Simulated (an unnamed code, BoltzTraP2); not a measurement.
# BP: band edges, effective masses and transport

How do electrons and holes move in BP? Find the band edges, their curvature and the transport coefficients against doping.

Program: the unnamed code. Level of theory: DFT LDA, scalar-relativistic, plane waves, PAW. Results are calculated unless marked as measured.

## Step 1: The starting structure

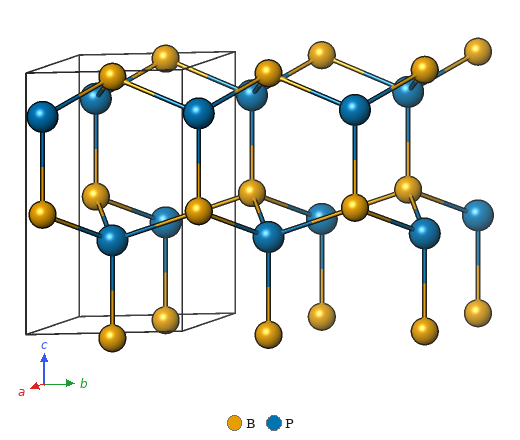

The starting structure, seen slightly off an axis (boron orange, phosphorus blue). 2×3×1 cells are drawn. Some periodic images of atoms are drawn too.

## Step 2: A first look on a coarse mesh

A coarse mesh with broad smearing shows cheaply whether there is a gap and how far the cell is from rest. The later settings follow from it.

input.yaml reads:

```yaml
crystal:
  lattice:
    - [3.188316, 0.0, 0.0]
    - [-1.594158, 2.761162, 0.0]
    - [0.0, 0.0, 5.290074]
  atoms:
    - { symbol: B, position: [0.666667, 0.333333, 0.500407] }
    - { symbol: B, position: [0.333333, 0.666667, 0.000407] }
    - { symbol: P, position: [0.666667, 0.333333, 0.874593] }
    - { symbol: P, position: [0.333333, 0.666667, 0.374593] }
kpoints:
  mp_grid: { grid: [6, 6, 4] }
hamiltonian:
  xc: lda
scf:
  occupations: { method: gaussian, width: 0.1 }
output:
  forces: true
  stress: true
  eigenvalues: true
```

The run is started by

```bash
> dft run input.yaml --threads 2 --pin off --max-ram 5120MiB --backend cpu --events-out ev --progress --plain --runs-dir out
```

Numbers of over 12 decimals in the logs are rounded to 6 here.

The program printed:

```text
Warning: the atoms were moved onto the symmetric positions of the space group found under crystal.symmetry.tolerance 1.0e-5 (fractional; no operation is sought that the atoms, as they stand in a round, miss by more than twice it, and no atom is moved by as much as it), and the run uses the moved positions. Before a round's move an operation carried an atom to 3.19e-6 Å from where it should land, the largest such dist [...]
Engine: dft, x86_64-unknown-linux-gnu
Pseudopotentials: kind: paw
Pseudopotential: B, paw, valence charge 3, recommended cutoff 420 eV (normal), B.paw
Pseudopotential: P, paw, valence charge 5, recommended cutoff 420 eV (normal), P.paw
Functional definition: SPW92
  exchange = slater_x
  correlation = pw_c
Crystal: 4 atoms, lattice volume = 46.571 Å³
Basis set: ecut = 420 eV, 917 PW (Γ)
Bands: 12, of which v1, the nominal top of the filled ones, is band 8 counted from 1 (7 counted from 0)
Symmetry: 12 space group operations
Space group: P63mc (ITA 186), of the structure as read, at distance tolerance 3.6e-5 Å
k-points: 21 of 144 (time reversal used)
Non-local potential: B, projectors of the file, l = 0: 2, l = 1: 2, l = 2: 1
Non-local potential: P, projectors of the file, l = 0: 2, l = 1: 2, l = 2: 2
PAW form: soft (Blöchl's): semilocal exchange-correlation on the pseudo side does not see the compensation charge
PAW frozen core: B, regenerated for the run's functional, and the local potential with it (the file was generated under x = pbe(κ = 0.804, μ = 0.219515), c = pbe(β = 0.066725))
PAW frozen core: P, regenerated for the run's functional, and the local potential with it (the file was generated under x = pbe(κ = 0.804, μ = 0.219515), c = pbe(β = 0.066725))
PAW one-centre angular grid: B, 110 points (default); XC on 64 Gauss nodes
PAW one-centre angular grid: P, 110 points (default); XC on 64 Gauss nodes
Initial density: superposition of atomic densities (neutral atoms: chi_scale 0, normalization atom), corrected by the library's trained network
Initial wavefunctions: pseudopotential atomic-orbital guess
Functional: x = slater, c = lda
SCF iter   1: F=—  HF=-1753.198285 eV  |F-HF|=—  |Δ(HF+E_count)|=         —  Δρ=4.91e-3  dr2=7.88e-3  ethr=1.77e-3  ⟨swp⟩=6.0  Hψ=1793  notcnv=0
preconditioner: auto → none  [insulator: Δε(μ)=0.905 eV  Ē_g=10.668 eV  σ=0.100 eV  W_gap=1.00  n_scr=8 (ndim 8)  ℏωp=21.8 eV  f_vac=0.000  D(μ)=0.00/eV (n_scr^D=0)  ε∞_Penn≈5.2]
SCF iter   2: F=—  HF=-1753.196948 eV  |F-HF|=—  |Δ(HF+E_count)|=   1.34e-3  Δρ=2.15e-3  dr2=1.13e-3  ethr=4.93e-5  ⟨swp⟩=2.1  Hψ=588  notcnv=0
SCF iter   3: F=—  HF=-1753.196706 eV  |F-HF|=—  |Δ(HF+E_count)|=   2.42e-4  Δρ=8.92e-4  dr2=1.84e-4  ethr=7.09e-6  ⟨swp⟩=2.6  Hψ=422  notcnv=0
SCF iter   4: F=—  HF=-1753.196673 eV  |F-HF|=—  |Δ(HF+E_count)|=   3.32e-5  Δρ=5.93e-5  dr2=1.56e-6  ethr=1.15e-6  ⟨swp⟩=1.0  Hψ=253  notcnv=0
SCF iter   5: F=—  HF=-1753.196676 eV  |F-HF|=—  |Δ(HF+E_count)|=   2.78e-6  Δρ=1.36e-5  dr2=3.79e-8  ethr=9.75e-9  ⟨swp⟩=2.0  Hψ=419  notcnv=0
SCF iter   6: F=-1753.196676 eV  HF=-1753.196676 eV  |F-HF|=8.00e-10  |Δ(HF+E_count)|=   7.01e-9  Δρ=2.30e-6  dr2=1.79e-9  ethr=2.37e-10  ⟨swp⟩=3.5  Hψ=1199  notcnv=0
SCF 1 converged in 6 iterations: F = -1753.196676 eV  dr2 = 1.79e-9
  greatest PAW one-centre occupation: 0.770 electrons in one spin orbital (limit 2), on the P atom at site 3 (counted from 0), in its partial waves of l = 0
SCF converged after 6 iterations
Free energy (F): -1753.196676 eV
Harris-Foulkes:  -1753.196676 eV  (|F-HF|=8.00e-10)
Internal energy: -1753.196676 eV  (E = F + TS)
E sigma→0 (E₀):  -1753.196676 eV
Fermi energy:    9.861171 eV
--- Per-component energies (eV) ---
  E_band       = 42.071249
  E_kinetic    = 244.529446
  E_local      = -141.128330  (includes V_loc(G=0)·N_el)
  E_nonlocal   = 93.768851
  E_hartree    = 34.548965
  E_xc         = -188.955864
  E_vxc        = -201.292791  (∫ρ·V_xc dr)
  E_paw        = -1225.353848  (= ΣΔE_a)
  E_vpaw       = -22.903862  (= ΣTr[D̂ρ^β])
  E_aug_tail   = -0.000000  (compensation charges beyond the density's cutoff)
  E_ewald      = -570.932267
  E_core_change = 0.326372  (= ΣΔE_core)
  E_smearing   = -0.000000  (= −TS)
  E_closure    = -0.000000  (closes the sum)
  Σ components = -1753.196676   (vs F -1753.196676, Δ=0.00e0)
--- Forces (eV/Å), atoms counted from 1 ---
  atom   1  B      0.00000000    -0.00000000    -0.01942235
  atom   2  B      0.00000000     0.00000000    -0.01942235
  atom   3  P     -0.00000000    -0.00000000     0.01941740
  atom   4  P      0.00000000     0.00000000     0.01941740
  max |Σ_I F_I| component: 9.90e-6 eV/Å
--- Stress (GPa, compression-positive) ---
       -4.507348      -0.000000       0.000000
        0.000000      -4.507348      -0.000000
        0.000000      -0.000000      -4.884125
  P = ⅓ Tr σ = -4.6329 GPa (-46.329 kbar)
--- Band table (eV; the first three rows and the last of 21) ---
  k-point 0: bands = [... 4 lower, 7.2989, 8.9697, 9.4071, 9.4071, 12.1249, 12.1249, 12.5704, 12.6095]
  k-point 1: bands = [... 4 lower, 7.5165, 7.5165, 8.9372, 8.9372, 12.5780, 12.5780, 12.7450, 13.1272]
  k-point 2: bands = [... 4 lower, 8.1242, 8.1242, 8.1242, 8.1242, 13.0657, 13.0657, 13.5260, 13.5260]
  k-point 20: bands = [... 4 lower, 2.8982, 2.8982, 6.5610, 6.5610, 12.5265, 12.5265, 14.1679, 14.1680]
```

Wall time 4.6 s (2 threads of Intel Xeon Platinum 8259CL at 2.50GHz (Skylake/Cascade Lake), shared host); peak memory 0.35 GiB; 5.2 s of CPU time.

A gap read on the k-mesh alone can miss the band edges.

Numbers from this step:

```
free energy                         : -1753.1967 eV
pressure                            : -4.633 GPa
energy per atom                     : -438.2992 eV
volume per atom                     : 11.64 Å³
VBM k                               : 0, 0, 0
CBM k                               : 0.3333, 0.3333, 0
gap on the ground-state mesh        : 0.9082 eV
direct gap on the ground-state mesh : 2.718 eV
```

The cell starts stretched (-4.6 GPa), and the mesh shows a gap of 0.91 eV.

## Step 3: Relaxing the structure

Band edges move by tens of meV for each per cent of volume, so cell and ions are relaxed before anything is read from the bands.

input.yaml, the sections that differ from step 2:

```yaml
kpoints:
  mp_grid: { grid: [12, 12, 6] }
scf:
  occupations: { method: gaussian, width: 0.02 }
relax:
  adjacent_minimum: "off"
  f_tol: 0.005
  max_steps: 80
  cell: { stress_tol: 0.05 }
# crystal, hamiltonian, output: as in step 2
```

The program printed:

```text
[...]
Crystal: 4 atoms, lattice volume = 46.571 Å³
Basis set: ecut = 420 eV, 917 PW (Γ)
Bands: 12, of which v1, the nominal top of the filled ones, is band 8 counted from 1 (7 counted from 0)
Symmetry: 12 space group operations
[...]
k-points: 76 of 864 (time reversal used)
[...]
SCF iter   1: F=—  HF=-1753.219190 eV  |F-HF|=—  |Δ(HF+E_count)|=         —  Δρ=4.96e-3  dr2=8.27e-3  ethr=1.77e-3  ⟨swp⟩=6.3  Hψ=6709  notcnv=0
[...]
SCF iter   6: F=-1753.217460 eV  HF=-1753.217460 eV  |F-HF|=1.46e-9  |Δ(HF+E_count)|=   5.37e-9  Δρ=2.29e-6  dr2=2.34e-9  ethr=2.39e-10  ⟨swp⟩=3.1  Hψ=4193  notcnv=0
SCF 1 converged in 6 iterations: F = -1753.217460 eV  dr2 = 2.34e-9
[...]
relax step   1: F+E_penalty+E_count = -1753.21745961 eV  Δ(F+E_penalty+E_count) = +0.000e0 eV  max|allowed force component| = 5.155e-3 eV/Å  Δτ_max = 0.0000 Å  P = -4.715 GPa  Ω = 46.571 Å³  (6 SCF iters, dr2 threshold 1.00e-7 eV, accepted)
Crystal: 4 atoms, lattice volume = 45.837 Å³
Basis set: ecut = 420 eV, 893 PW (Γ)
[...]
iter 1 solved again at ethr=3.20e-5 eV; its pass at ethr=3.10e-3 eV (dr2=5.12e-3 eV) is discarded
[...]
SCF iter   4: F=-1753.233925 eV  HF=-1753.233925 eV  |F-HF|=6.26e-8  |Δ(HF+E_count)|=   7.29e-6  Δρ=3.94e-5  dr2=3.71e-7  ethr=2.50e-9  ⟨swp⟩=4.4  Hψ=5355  notcnv=0
SCF 2 converged in 4 iterations: F = -1753.233925 eV  dr2 = 3.71e-7
relax step   2: F+E_penalty+E_count = -1753.23392503 eV  Δ(F+E_penalty+E_count) = -1.647e-2 eV  max|allowed force component| = 4.619e-3 eV/Å  Δτ_max = 0.0002 Å  P = -2.103 GPa  Ω = 45.837 Å³  energy of the carried Pulay correction = +7.680e-4 eV  (4 SCF iters, dr2 threshold 4.00e-7 eV, accepted)
Crystal: 4 atoms, lattice volume = 45.262 Å³
Basis set: ecut = 420 eV, 881 PW (Γ)
[...]
SCF iter   4: F=-1753.238190 eV  HF=-1753.238190 eV  |F-HF|=4.14e-8  |Δ(HF+E_count)|=   4.65e-6  Δρ=3.30e-5  dr2=2.54e-7  ethr=2.50e-9  ⟨swp⟩=4.0  Hψ=5193  notcnv=0
SCF 3 converged in 4 iterations: F = -1753.238190 eV  dr2 = 2.54e-7
[...]
relax step   3: F+E_penalty+E_count = -1753.23819029 eV  Δ(F+E_penalty+E_count) = -4.265e-3 eV  max|allowed force component| = 3.050e-3 eV/Å  Δτ_max = 0.0002 Å  P = +0.084 GPa  Ω = 45.262 Å³  energy of the carried Pulay correction = +1.377e-3 eV  (4 SCF iters, dr2 threshold 4.00e-7 eV, accepted)
[...]
relax step   4: F+E_penalty+E_count = -1753.23817310 eV  Δ(F+E_penalty+E_count) = +1.719e-5 eV  max|allowed force component| = 8.582e-4 eV/Å  Δτ_max = 0.0002 Å  P = +0.000 GPa  Ω = 45.284 Å³  energy of the carried Pulay correction = +1.354e-3 eV  (3 SCF iters, dr2 threshold 2.53e-8 eV, accepted)
[...]
relax step   5: F+E_penalty+E_count = -1753.23697387 eV  Δ(F+E_penalty+E_count) = +1.199e-3 eV  max|allowed force component| = 8.414e-4 eV/Å  Δτ_max = 0.0000 Å  P = -0.035 GPa  Ω = 45.284 Å³  stress off target by 5.45e-2 GPa  SCF on the basis re-selected at this cell (its energy is not comparable with the rows above)  (5 SCF iters)
[...]
relax step   6: F+E_penalty+E_count = -1753.23698529 eV  Δ(F+E_penalty+E_count) = -1.143e-5 eV  max|allowed force component| = 2.860e-4 eV/Å  Δτ_max = 0.0001 Å  P = -0.001 GPa  Ω = 45.275 Å³  energy of the carried Pulay correction = +9.553e-6 eV  (3 SCF iters, dr2 threshold 7.41e-9 eV, accepted)
[...]
SCF iter   1: F=—  HF=-1753.236973 eV  |F-HF|=—  |Δ(HF+E_count)|=         —  Δρ=3.82e-6  dr2=4.21e-9  ethr=3.60e-7  ⟨swp⟩=3.1  Hψ=9340  notcnv=0
eigensolver tolerance schedule: the retry pair's looser diagonalisation over-reported the residual by 13688.74 of it (diagonalisation noise at an unbounded share of the residual, at the tolerance the schedule requests for it); recorded, not acted on — ethr = c·dr2/N_el stays at c = 1.0e-1
[...]
SCF iter   2: F=—  HF=-1753.236973 eV  |F-HF|=—  |Δ(HF+E_count)|=   7.73e-8  Δρ=1.69e-6  dr2=5.42e-10  ethr=2.63e-11  ⟨swp⟩=2.8  Hψ=1775  notcnv=0
SCF iter   3: F=-1753.236973 eV  HF=-1753.236973 eV  |F-HF|=4.55e-12  |Δ(HF+E_count)|=  6.14e-12  Δρ=3.85e-7  dr2=3.07e-11  ethr=1.00e-12  ⟨swp⟩=4.7  Hψ=4438  notcnv=0
SCF 7 converged in 3 iterations: F = -1753.236973 eV  dr2 = 3.07e-11
relax step   7: F+E_penalty+E_count = -1753.23697279 eV  Δ(F+E_penalty+E_count) = +1.251e-5 eV  max|allowed force component| = 2.733e-4 eV/Å  Δτ_max = 0.0000 Å  P = -0.001 GPa  Ω = 45.275 Å³  stress off target by 1.54e-3 GPa  SCF on the basis re-selected at this cell (its energy is not comparable with the rows above)  (3 SCF iters)
[...]
SCF converged after 3 iterations
Free energy (F): -1753.236973 eV
[...]
Internal energy: -1753.236973 eV  (E = F + TS)
E sigma→0 (E₀):  -1753.236973 eV
Fermi energy:    10.201029 eV
[...]
--- Forces (eV/Å), atoms counted from 1 ---
  atom   1  B      0.00000000    -0.00000000    -0.00027283
  atom   2  B      0.00000000     0.00000000    -0.00027283
  atom   3  P      0.00000000    -0.00000000     0.00027372
  atom   4  P      0.00000000     0.00000000     0.00027372
  max |Σ_I F_I| component: 1.77e-6 eV/Å
--- Stress (GPa, compression-positive) ---
       -0.001539      -0.000000      -0.000000
        0.000000      -0.001539       0.000000
       -0.000000       0.000000      -0.000624
  P = ⅓ Tr σ = -0.0012 GPa (-0.012 kbar)
--- Band table (eV; the first three rows and the last of 76) ---
  k-point 0: bands = [... 4 lower, 7.6481, 9.3441, 9.8085, 9.8085, 12.5379, 12.5379, 13.0070, 13.1596]
  k-point 1: bands = [... 4 lower, 7.7478, 8.3866, 9.5708, 9.5708, 12.7592, 12.7592, 13.2180, 13.3893]
  k-point 2: bands = [... 4 lower, 8.0387, 8.0387, 9.0478, 9.0478, 13.2844, 13.2844, 13.3786, 13.6721]
  k-point 75: bands = [... 4 lower, 3.1047, 3.1047, 6.8895, 6.8895, 12.9768, 12.9768, 14.5477, 14.5477]
--- Relaxed structure (5 steps of the walk, 5 accepted, 2 SCFs on fresh bases) ---
  F+E_penalty+E_count = -1753.23697279 eV   max|allowed force component| = 2.733e-4 eV/Å   (the final SCF, on the basis selected at the relaxed cell)
  cell:  # Å, volume = 45.2752 Å³
    - [3.158263, 0, -3.302509172426103e-18]
    - [-1.579132, 2.735136, 1.6512545862130503e-18]
    - [-5.479544677582805e-18, 0, 5.241227]
  atoms:
    - { symbol: B, position: [0.666667, 0.333333, 0.500474] }
    - { symbol: B, position: [0.333333, 0.666667, 0.00047405] }
    - { symbol: P, position: [0.666667, 0.333333, 0.874526] }
    - { symbol: P, position: [0.333333, 0.666667, 0.374526] }
```

The job ended after 14 s (2 threads; peak memory 0.42 GiB).

Step by step:

```tsv
step	energy less that of the first step (eV)	largest force component (eV/Å)	pressure (GPa)	volume (Å³)
1	0.0000	0.0052	-4.72	46.57
2	-0.0165	0.0046	-2.10	45.84
3	-0.0207	0.0031	0.08	45.26
4	-0.0207	0.0009	0.00	45.28
5*	-0.0195	0.0008	-0.03	45.28
6	-0.0195	0.0003	0.00	45.28
7*	-0.0195	0.0003	0.00	45.28
```

Relaxation steps marked * repeat the geometry before them on a plane-wave basis chosen anew for their cell, so energy and pressure can jump there.

The run keeps the 12 symmetry operations that it works with, so distortions that break them were not tested.

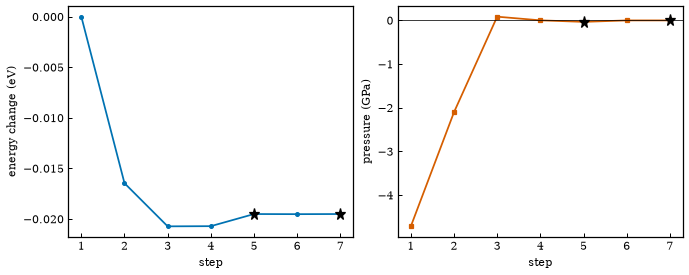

Energy and pressure along the relaxation. Stars mark steps on a basis chosen anew.

```tsv
conventional cell, symmetrised	before	after	change
a (Å)	3.188	3.158	-0.9 %
b (Å)	3.188	3.158	-0.9 %
c (Å)	5.290	5.241	-0.9 %
volume (Å³/atom)	11.64	11.32	-2.8 %
```

The relaxed structure:

```xyz
4
Lattice="3.1583 0.0000 0.0000 -1.5791 2.7351 0.0000 0.0000 0.0000 5.2412" Properties=species:S:1:pos:R:3 pbc="T T T"
B     1.5791    0.9117    2.6231
B     0.0000    1.8234    0.0025
P     1.5791    0.9117    4.5836
P     0.0000    1.8234    1.9630
```

This step gave:

| Item | Value |
| --- | --- |
| free energy | -1753.2370 eV |
| pressure | -0.001234 GPa |
| energy per atom | -438.3092 eV |
| volume per atom | 11.32 Å³ |
| gap on the ground-state mesh | 0.7851 eV |
| direct gap on the ground-state mesh | 2.729 eV |

The relaxation ends with a largest force component of 2.7e-4 eV/Å and a pressure of 0.00 GPa.

## Step 4: Tight relaxation

The runs that follow take small differences, which need a base closer to rest than an ordinary relaxation gives.

input.yaml reads:

```yaml
crystal:
  lattice:
    - [3.1582631242, 0.0, 0.0]
    - [-1.5791315621, 2.7351360974, 0.0]
    - [0.0, 0.0, 5.2412266013]
  atoms:
    - { symbol: B, position: [0.6666666667, 0.3333333333, 0.5004740495] }
    - { symbol: B, position: [0.3333333333, 0.6666666667, 0.0004740495] }
    - { symbol: P, position: [0.6666666667, 0.3333333333, 0.8745259505] }
    - { symbol: P, position: [0.3333333333, 0.6666666667, 0.3745259505] }
kpoints:
  mp_grid: { grid: [12, 12, 6] }
hamiltonian:
  xc: lda
scf:
  occupations: { method: fixed }
output:
  forces: true
  stress: true
  eigenvalues: true
relax:
  adjacent_minimum: "off"
  f_tol: 0.001
  max_steps: 60
  cell: { stress_tol: 0.01 }
```

The program printed:

```text
[...]
Crystal: 4 atoms, lattice volume = 45.275 Å³
Basis set: ecut = 420 eV, 881 PW (Γ)
Bands: 12, of which v1, the nominal top of the filled ones, is band 8 counted from 1 (7 counted from 0)
Symmetry: 12 space group operations
[...]
k-points: 76 of 864 (time reversal used)
[...]
--- Relaxed structure (1 steps of the walk, 1 accepted, 1 SCFs on fresh bases) ---
[...]
cell:  # Å, volume = 45.2752 Å³
    - [3.158263, 0.0, 0.0]
    - [-1.579132, 2.735136, 0.0]
    - [0.0, 0.0, 5.2412266013]
  atoms:
    - { symbol: B, position: [0.666667, 0.333333, 0.500474] }
    - { symbol: B, position: [0.333333, 0.666667, 0.0004740495] }
    - { symbol: P, position: [0.666667, 0.333333, 0.8745259505] }
    - { symbol: P, position: [0.333333, 0.666667, 0.374526] }
[key lines of the parts left out:]
SCF converged after 4 iterations
Free energy (F): -1753.236973 eV
Fermi energy:    9.808468 eV
P = ⅓ Tr σ = -0.0012 GPa (-0.012 kbar)
```

It took 4.7 s on 2 threads; peak memory 0.41 GiB.

Little changed from the start: no atom moved by 0.005 Å and no cell edge by 0.1 %.

This step gave:

- pressure: -0.001240 GPa

## Step 5: Bands over the whole zone

A mesh of 24×24×12 points at fixed density shows where the extrema lie and feeds the interpolation.

input.yaml, the sections that differ from step 4:

```yaml
kpoints:
  mp_grid: { grid: [12, 12, 6] }
  band_path:
    path:
      - [[0.0, 0.0, 0.0], [0.5, 0.0, 0.0], [0.33333333, 0.33333333, 0.0], [0.0, 0.0, 0.0], [0.0, 0.0, 0.5], [0.5, 0.0, 0.5], [0.33333333, 0.33333333, 0.5], [0.0, 0.0, 0.5]]
      - [[0.5, 0.0, 0.5], [0.5, 0.0, 0.0]]
      - [[0.33333333, 0.33333333, 0.5], [0.33333333, 0.33333333, 0.0]]
    npoints: 8
scf:
  occupations: { method: gaussian, width: 0.01 }
  n_extra_bands: 10
output:
  eigenvalues: true
  boltztrap: { nscf_kmesh: [24, 24, 12] }
checkpoint:
  read: start.run
  write: ck
  compress: false
  write_wavefunctions: false
  write_every: 100000
# crystal, hamiltonian: as in step 4
# relax: removed
```

The program printed:

```text
[...]
Crystal: 4 atoms, lattice volume = 45.275 Å³
Basis set: ecut = 420 eV, 881 PW (Γ)
Bands: 18, of which v1, the nominal top of the filled ones, is band 8 counted from 1 (7 counted from 0)
Symmetry: 12 space group operations
[...]
k-points: 76 of 864 (time reversal used)
[...]
SCF iter   7: F=-1753.236973 eV  HF=-1753.236973 eV  |F-HF|=9.09e-13  |Δ(HF+E_count)|=  2.27e-13  Δρ=1.70e-8  dr2=1.16e-13  ethr=1.00e-12  ⟨swp⟩=2.0  Hψ=4887  notcnv=0
SCF 1 converged in 7 iterations: F = -1753.236973 eV  dr2 = 1.16e-13
[...]
NSCF: frozen V_eff on 75 k-points
[...]
SCF converged after 7 iterations
Free energy (F): -1753.236973 eV
[...]
Internal energy: -1753.236973 eV  (E = F + TS)
E sigma→0 (E₀):  -1753.236973 eV
Fermi energy:    10.201030 eV
[...]
--- Band table (eV; the first three rows and the last of 76) ---
  k-point 0: bands = [... 4 lower, 7.6481, 9.3441, 9.8085, 9.8085, 12.5379, 12.5379, 13.0070, 13.1596, ... 6 higher]
  k-point 1: bands = [... 4 lower, 7.7478, 8.3866, 9.5708, 9.5708, 12.7592, 12.7592, 13.2180, 13.3893, ... 6 higher]
  k-point 2: bands = [... 4 lower, 8.0387, 8.0387, 9.0478, 9.0478, 13.2844, 13.2844, 13.3786, 13.6721, ... 6 higher]
  k-point 75: bands = [... 4 lower, 3.1047, 3.1047, 6.8895, 6.8895, 12.9768, 12.9768, 14.5477, 14.5477, ... 6 higher]
```

It took 11 s on 2 threads; peak memory 0.43 GiB; 22 s of CPU time.

Electronic bands along the path, in eV, zero at the Fermi level of the run; v1 is the highest filled band, c1 the lowest empty one:

```tsv
point	v4	v3	v2	v1	c1	c2	c3	c4
Γ	-2.55	-0.86	-0.39	-0.39	2.34	2.34	2.81	2.96
M	-6.97	-4.85	-4.79	-2.50	0.68	3.27	4.04	4.32
K	-7.78	-5.56	-5.56	-5.35	0.39	7.01	7.01	7.21
Γ	-2.55	-0.86	-0.39	-0.39	2.34	2.34	2.81	2.96
A	-1.71	-1.71	-1.71	-1.71	3.38	3.38	3.76	3.76
L	-3.92	-3.92	-3.79	-3.79	1.73	1.73	2.24	2.24
H	-7.10	-7.10	-3.31	-3.31	2.78	2.78	4.35	4.35
A	-1.71	-1.71	-1.71	-1.71	3.38	3.38	3.76	3.76
jump to L	-3.92	-3.92	-3.79	-3.79	1.73	1.73	2.24	2.24
M	-6.97	-4.85	-4.79	-2.50	0.68	3.27	4.04	4.32
jump to H	-7.10	-7.10	-3.31	-3.31	2.78	2.78	4.35	4.35
K	-7.78	-5.56	-5.56	-5.35	0.39	7.01	7.01	7.21
```

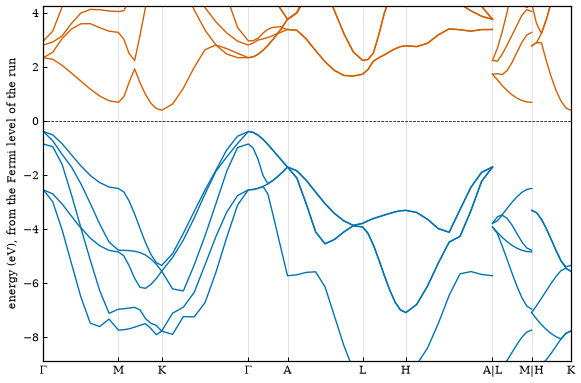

Electronic bands along the path; lines of filled and empty bands in two colours.

The path shows an indirect gap of 0.79 eV (valence top at Γ, conduction bottom at K). The least direct gap is 2.73 eV.

[end of part 1 of 3]

[Launcher and loader lines and one remark on files are left out of these logs.]

[Logs are printed without paths, hosts, clocks, repeated set-up lines and the standing remarks that a program may print on its own settings, such as how far it seeks lower states.]

[Hosts, paths, dates, database ids (printed as entryN), source tags and the programs' standing remarks are cut or masked in the printed files.]
